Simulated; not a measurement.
**C$_{3}$AlN$_{3}$: single-point calculation**

C$_{3}$AlN$_{3}$ (Al(CN)3), computed with RKS PBE0-D4/def2-TZVP.

The geometry comes from this level: PBE-D4/def2-SVP.

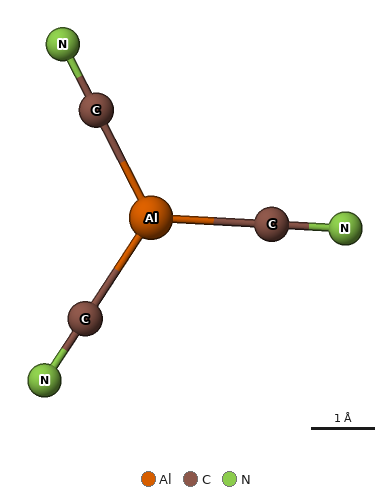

Figure 1. The structure as given in the input (ball-and-stick view, seen on its broad side). Sticks mark near contacts. Bond lengths as drawn: Al–C 1.92 Å and C–N 1.18 Å.

Summary

```tsv
quantity	value
outcome	converged
total energy	−14167.7512 eV
mean-field energy	−14167.6084 eV
dispersion energy	−0.1429 eV
SCF solution under orbital rotations	stable
HOMO	−10.65 eV
LUMO	−3.99 eV
hardware	4 threads of Arm Neoverse V1, 23 GiB of memory available, shared host
wall time	2.7 s (CPU time 9.6 s)
peak memory	0.5 GiB
```

Input
```yaml
crystal:
  periodic: [false, false, false]
  atoms:
    - {symbol: Al, position_ang: [-0.000585, 0.001246, 0.000292]}
    - {symbol: C, position_ang: [1.917494, 0.017963, -0.000122]}
    - {symbol: N, position_ang: [3.092713, 0.021958, 0.002246]}
    - {symbol: C, position_ang: [-0.974755, 1.653519, -0.014367]}
    - {symbol: N, position_ang: [-1.570051, 2.666762, -0.025363]}
    - {symbol: C, position_ang: [-0.943687, -1.668947, 0.015137]}
    - {symbol: N, position_ang: [-1.521139, -2.692501, 0.022177]}
basis:
  gaussian: {orbitals: def2-TZVP, initial_orbitals: start.molden}
hamiltonian: {xc: pbe0, dispersion: d4}
scf: {omitted_lower_state_checks: [starts]}
output: {orbitals: {seedname: orbitals}}
```

Launch command:
```bash
dft run in.yaml --threads 4 --pin off --events-out ev --progress --plain --max-ram 4787MiB
```

Output
```
Functional definition: PBE0
  name "PBE0"
  cite "Adamo & Barone, J. Chem. Phys. 110, 6158 (1999) doi:10.1063/1.478522"
  cite "Perdew, Burke & Ernzerhof, Phys. Rev. Lett. 77, 3865 (1996) doi:10.1103/PhysRevLett.77.3865"
  parent pbe
  parameter a = 0.25
  parameter kappa = 0.804
  parameter beta = 0.06672455060314922
  exchange = (1 - a)*pbe_x(kappa = kappa, mu = beta*pi^2/3) + a*exact_x
  correlation = pbe_c(beta = beta)
these checks for a lower state are left out or cut short: starts
1284 factors; their error is unknown
mean field evaluation 1: about -14162.9586 eV, gradient 1.6e2 eV
mean field evaluation 2: about -14167.5192 eV, gradient 4.3e0 eV
mean field evaluation 4: about -14167.6082 eV, gradient 3.2e-1 eV
mean field evaluation 8: about -14167.6083 eV, gradient 1.1e-5 eV
mean field -14167.60834395 eV, -520.6500034902 hartree, gradient 1.1e-5 eV, S^2 0.000000; 0 other end points of the search recorded, 0 dependent functions left out
reference -14167.60837398 eV, -520.6500045940 hartree; 26, 26 occupied and 197, 197 virtual orbitals, 1284 factors
Total energy: -14167.75122410 eV, -520.6552542389 hartree
Checks for a lower state left out: starts
```

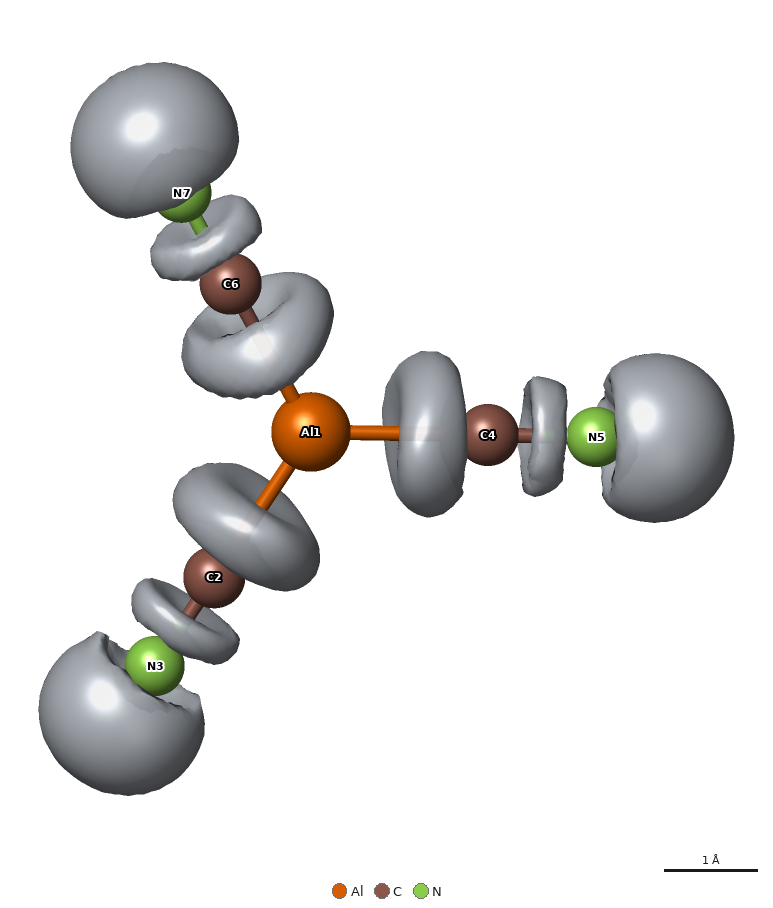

Figure 2. Isosurface of the electron localisation function at 0.8 (grey), seen at a tilt. Only the valence region is drawn (cores and ρ < 0.01 e/Å³ removed). Values along some short contacts: C–N (1.18 Å): the ELF peaks at about 0.85 between the atoms (a multiple bond by its length, whose ELF region spreads away from the axis). C–Al (1.92 Å): the ELF peaks at about 0.95 between the atoms (a polar covalent bond).

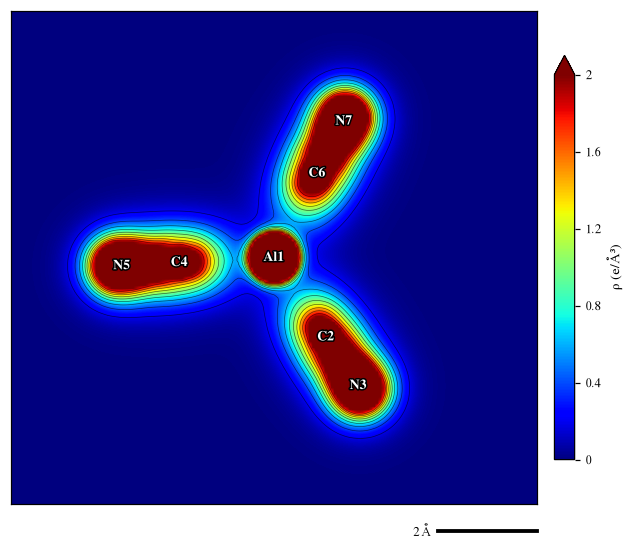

Figure 3. Electron density on the molecular plane. C–N (1.18 Å): ρ is about 3.6 e/Å³ halfway. C–Al (1.92 Å): ρ at the midpoint is about 0.73 e/Å³.

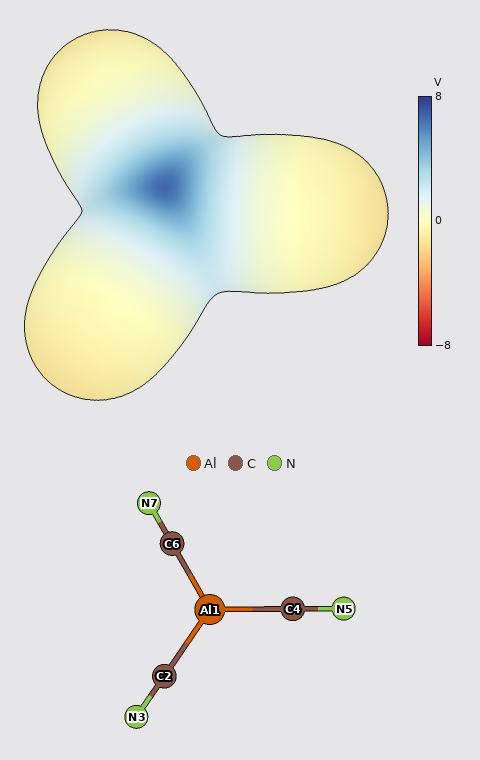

Figure 4. The molecular electrostatic potential painted on the density surface at 0.002 e/bohr³, seen at a tilt; the colour scale runs from red (negative) to blue (positive). The bare structure is drawn below in the same view. A positive charge is drawn to the negative regions and a negative charge to the positive ones.

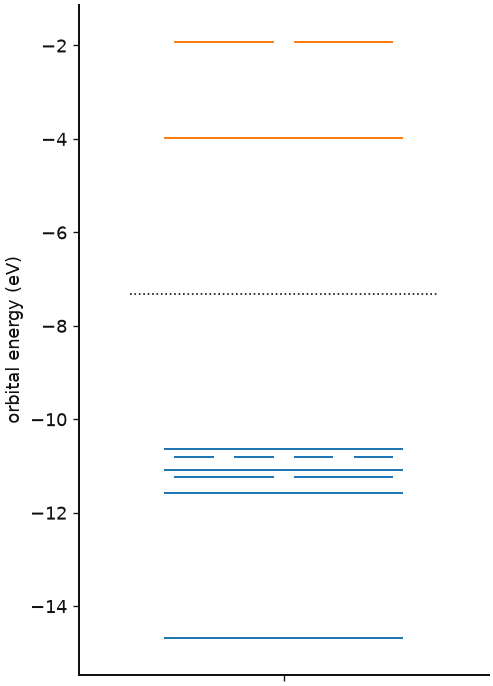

Figure 5. Orbital energies near the frontier; the dotted line parts filled from empty levels, and levels within 0.02 eV of each other stand side by side. Highest filled −10.65 eV, lowest empty −3.99 eV, 6.66 eV apart.
